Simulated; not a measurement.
# Single-point calculation, with input and output: GaIr

System: GaIr (P4mm, 2 atoms in the cell).
Method: DFT PBEsol, scalar-relativistic, plane waves, PAW, no spin polarisation.

The structure derives from an entry of the Crystallography Open Database. It belongs to a series of runs on one base structure; here: atom 2 (Ir) moved by (-0.600, +0.000) A along y and z. Figures and captions count atoms from 1; the log counts them from 0 in places.

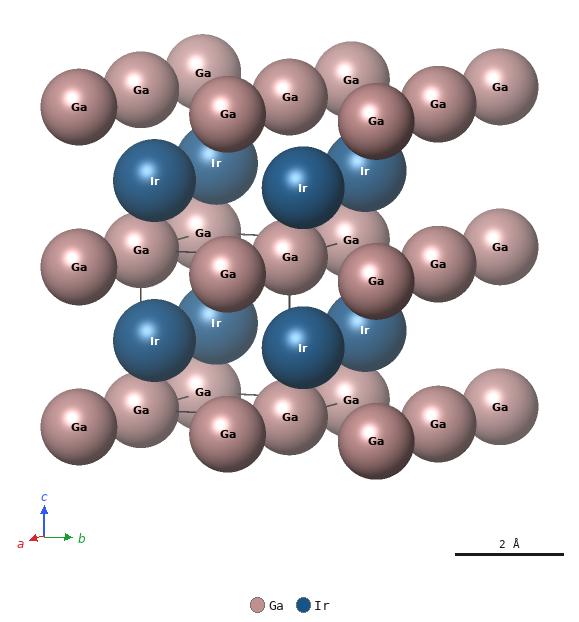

The structure (spheres-only view of the cell of the calculation, repeated 2 × 2 × 2, seen slightly off an axis). An atom can appear more than once, as a periodic image.

## Input file
```yaml
crystal:
  lattice:
    - [3.004, 0.0, 0.0]
    - [0.0, 3.004, 0.0]
    - [0.0, 0.0, 3.004]
  atoms:
    - { symbol: Ga, position: [0.0, 0.0, 0.0] }
    - { symbol: Ir, position: [0.5, 0.3002663116, 0.5] }
basis:
  ecutwfc: 420
kpoints:
  mp_grid: { grid: [16, 16, 16] }
hamiltonian:
  xc: pbesol
scf:
  occupations: { method: gaussian, width: 0.15 }
output:
  forces: true
  stress: true
  eigenvalues: true
  write_density: true
  write_potential: true
  elf: true
  volumetric_format: npy
```

Launch command:
```bash
dft run input.yaml --threads 1 --pin off --max-ram 2560MiB --backend cpu --events-out ev --progress --plain --runs-dir out
```

## Log
```
Engine: dft, aarch64-unknown-linux-gnu
Pseudopotentials: kind: paw
Pseudopotential: Ga, paw, valence charge 13, recommended cutoff 420 eV (normal), Ga.paw
Pseudopotential: Ir, paw, valence charge 17, recommended cutoff 420 eV (normal), Ir.paw
Functional definition: PBEsol
  exchange = pbesol_x
  correlation = pbesol_c
Crystal: 2 atoms, lattice volume = 27.108 Å³
Basis set: ecut = 420 eV, 515 PW (Γ), exchange–correlation on 48×48×48 points (8 copies of the dense FFT grid, shifted against one another)
Bands: 19, of which v1, the nominal top of the filled ones, is band 15 counted from 1 (14 counted from 0)
Symmetry: 8 space group operations
Space group: P4mm (ITA 99), of the structure as read, at distance tolerance 3.0e-5 Å
k-points: 405 of 4096 (time reversal used)
Non-local potential: Ga, projectors of the file, l = 0: 2, l = 1: 2, l = 2: 3, l = 3: 1
Non-local potential: Ir, projectors of the file, l = 0: 3, l = 1: 2, l = 2: 2, l = 3: 1
PAW form: soft (Blöchl's): semilocal exchange-correlation on the pseudo side does not see the compensation charge
PAW frozen core: Ga, regenerated for the run's functional, and the local potential with it (the file was generated under x = pbe(κ = 0.804, μ = 0.2195149727645171), c = pbe(β = 0.06672455060314922))
PAW frozen core: Ir, regenerated for the run's functional, and the local potential with it (the file was generated under x = pbe(κ = 0.804, μ = 0.2195149727645171), c = pbe(β = 0.06672455060314922))
PAW one-centre angular grid: Ga, 590 points (default); XC on 64 Gauss nodes
PAW one-centre angular grid: Ir, 590 points (default); XC on 64 Gauss nodes
Initial density: superposition of atomic densities (neutral atoms: chi_scale 0, normalization atom), corrected by the library's trained network
Initial wavefunctions: pseudopotential atomic-orbital guess
Functional: x = pbesol(κ = 0.804, μ = 0.12345679012345678), c = pbesol(β = 0.046)
SCF iter   1: F=—  HF=-15541.814943 eV  |F-HF|=—  |Δ(HF+E_count)|=         —  Δρ=7.89e-3  dr2=1.32e-2  ethr=1.77e-3  ⟨swp⟩=4.8  Hψ=31593  notcnv=0
preconditioner: auto → none  [metal: Δε(μ)=0.012 eV  Ē_g=14.783 eV  σ=0.150 eV  W_gap=0.05  n_scr=6 (ndim 8)  ℏωp=33.5 eV  f_vac=0.000  D(μ)=0.79/eV (n_scr^D=6)  sad-step TF]
SCF iter   2: F=—  HF=-15541.813326 eV  |F-HF|=—  |Δ(HF+E_count)|=   1.62e-3  Δρ=4.69e-3  dr2=6.28e-3  ethr=4.40e-5  ⟨swp⟩=1.8  Hψ=13288  notcnv=0
SCF iter   3: F=—  HF=-15541.812348 eV  |F-HF|=—  |Δ(HF+E_count)|=   9.79e-4  Δρ=1.72e-3  dr2=4.92e-4  ethr=2.09e-5  ⟨swp⟩=2.0  Hψ=12020  notcnv=0
SCF iter   4: F=—  HF=-15541.811875 eV  |F-HF|=—  |Δ(HF+E_count)|=   4.73e-4  Δρ=3.70e-4  dr2=1.69e-5  ethr=1.64e-6  ⟨swp⟩=2.0  Hψ=11967  notcnv=0
SCF iter   5: F=—  HF=-15541.811867 eV  |F-HF|=—  |Δ(HF+E_count)|=   8.13e-6  Δρ=7.93e-5  dr2=1.59e-6  ethr=5.62e-8  ⟨swp⟩=2.0  Hψ=12000  notcnv=0
SCF iter   6: F=-15541.811866 eV  HF=-15541.811866 eV  |F-HF|=2.23e-8  |Δ(HF+E_count)|=   4.89e-7  Δρ=1.79e-5  dr2=4.73e-8  ethr=3.33e-10  ⟨swp⟩=6.1  Hψ=50343  notcnv=0
SCF 1 converged in 6 iterations: F = -15541.811866 eV  dr2 = 4.73e-8
  greatest PAW one-centre occupation: 1.000 electrons in one spin orbital (limit 2), on the Ir atom at site 1 (counted from 0), in its partial waves of l = 1
SCF converged after 6 iterations
Free energy (F): -15541.811866 eV
Harris-Foulkes:  -15541.811866 eV  (|F-HF|=2.23e-8)
Internal energy: -15541.802545 eV  (E = F + TS)
E sigma→0 (E₀):  -15541.807206 eV
Entropy (-TS):   -0.009321 eV (-4.660 meV/atom)
Fermi energy:    20.758167 eV
--- Per-component energies (eV) ---
  E_band       = -68.519307
  E_kinetic    = 750.134990
  E_local      = -2753.451559  (includes V_loc(G=0)·N_el)
  E_nonlocal   = 504.158446
  E_hartree    = 1220.088517
  E_xc         = -339.097184
  E_vxc        = -363.101011  (∫ρ·V_xc dr)
  E_paw        = -11039.069410  (= ΣΔE_a)
  E_vpaw       = -646.433153  (= ΣTr[D̂ρ^β])
  E_aug_tail   = -0.000031  (compensation charges beyond the density's cutoff)
  E_ewald      = -3885.694577
  E_core_change = 1.128263  (= ΣΔE_core)
  E_smearing   = -0.009321  (= −TS)
  E_closure    = -0.000000  (closes the sum)
  Σ components = -15541.811866   (vs F -15541.811866, Δ=0.00e0)
--- Forces (eV/Å), atoms counted from 1 ---
  atom   1  Ga     0.00000000    -4.03452338     0.00000000
  atom   2  Ir    -0.00000000     4.03445574     0.00000000
  max |Σ_I F_I| component: 6.76e-5 eV/Å
--- Stress (GPa, compression-positive) ---
       47.043705       0.000000       0.000000
        0.000000      13.023140       0.000000
        0.000000       0.000000      47.043705
  P = ⅓ Tr σ = 35.7035 GPa (357.035 kbar)
--- Band table (eV; the first three rows and the last of 405) ---
  k-point 0: bands = ["-71.6652", "-28.6487", "-28.6487", "-28.4159", "5.1040", "5.2130", "5.3185", "5.4872", "5.4872", "7.8269", "15.1191", "15.3911", "19.0656", "19.1048", "19.1048", "25.0561", "25.0561", "27.0836", "28.8224"]
  k-point 1: bands = ["-71.6650", "-28.6551", "-28.6483", "-28.4153", "5.1151", "5.2146", "5.3177", "5.4808", "5.4869", "7.9101", "15.1546", "15.4059", "18.8454", "19.0318", "19.1998", "24.5390", "25.2832", "27.2896", "28.9877"]
  k-point 2: bands = ["-71.6644", "-28.6731", "-28.6470", "-28.4138", "5.1437", "5.2219", "5.3160", "5.4632", "5.4854", "8.1568", "15.2541", "15.4351", "18.4585", "18.8377", "19.2702", "23.4753", "25.9019", "27.7097", "29.2101"]
  k-point 404: bands = ["-71.6490", "-28.7789", "-28.7789", "-28.5325", "5.2611", "5.3189", "5.3189", "5.5904", "5.6546", "13.0652", "14.3568", "14.3568", "19.8202", "20.5251", "20.7046", "22.9769", "22.9769", "24.8641", "27.4074"]
```

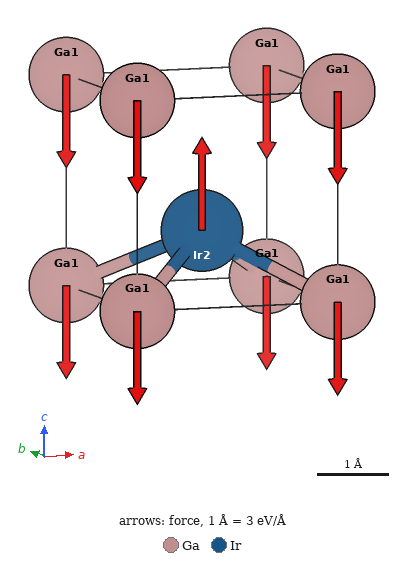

Forces on the atoms as red arrows (ball-and-stick view of the cell of the calculation, set on other vectors, seen slightly off an axis; atoms are numbered from 1 in the order of the input). The largest act on Ga1 (4.03 eV/Å); Ir2 (4.03 eV/Å). The geometry is not a stationary point of this energy.

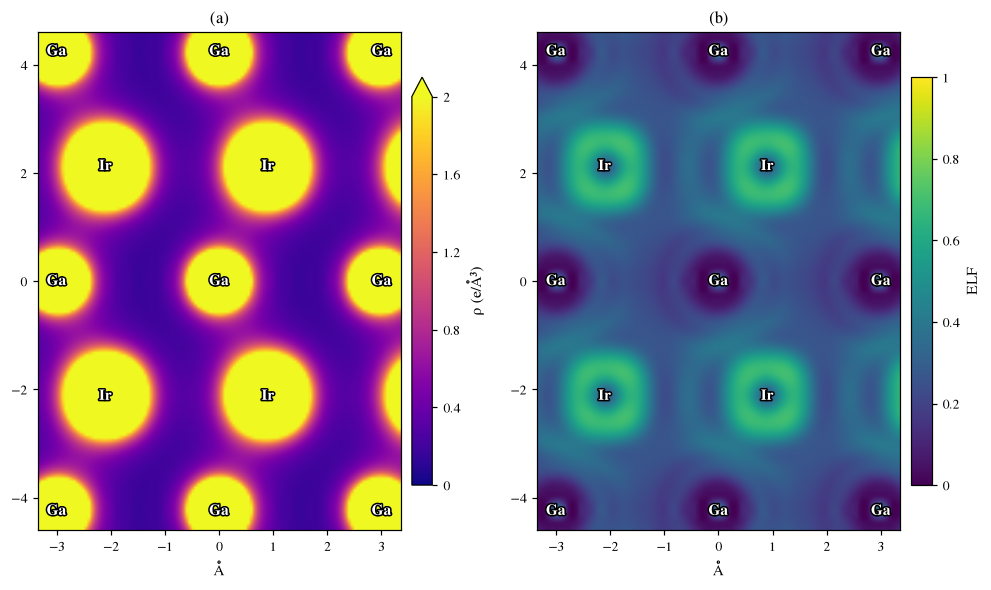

(a) valence electron density; (b) electron localisation function on the (11̄0) plane of the conventional cell. Away from the nuclei the density in this plane falls to 0.15 e/Å³ at its lowest. The strong features right at Ir lie inside the PAW spheres (semicore, d or f shells) and say nothing about bonding. The fields are those of the smooth PAW valence density.

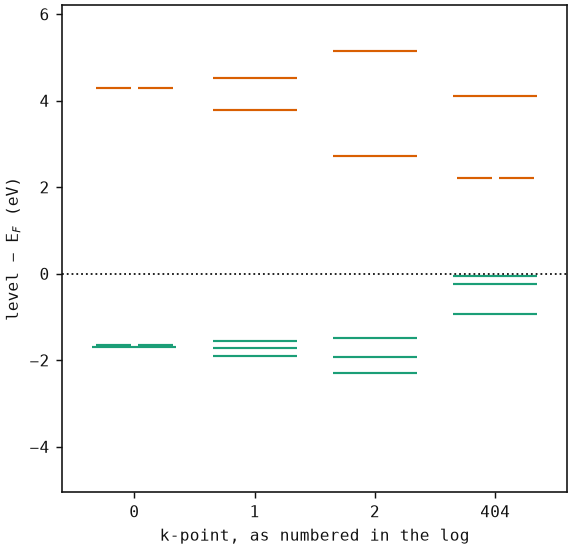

Kohn–Sham levels near the Fermi level (dotted) at the few k-points that the log prints; levels within 0.02 eV of each other stand side by side. The system is metallic on the full mesh.

## Key numbers

| quantity | value |
| --- | --- |
| outcome | converged |
| space group (tolerance 0.01 Å) | P4mm (99) |
| electrons treated | 30 |
| free energy | −15541.8119 eV |
| Fermi energy | 20.758 eV |
| gap on the k-point mesh | none (metallic) |
| pressure | 35.70 GPa |
| largest force (length of the vector) | 4.035 eV/Å |
| hardware | 1 thread of Arm Neoverse V1, 24 GiB of memory available, shared host |
| wall time | 28 s |
| peak memory | 0.48 GiB |

Spin–orbit coupling is left out, which matters for Ir.
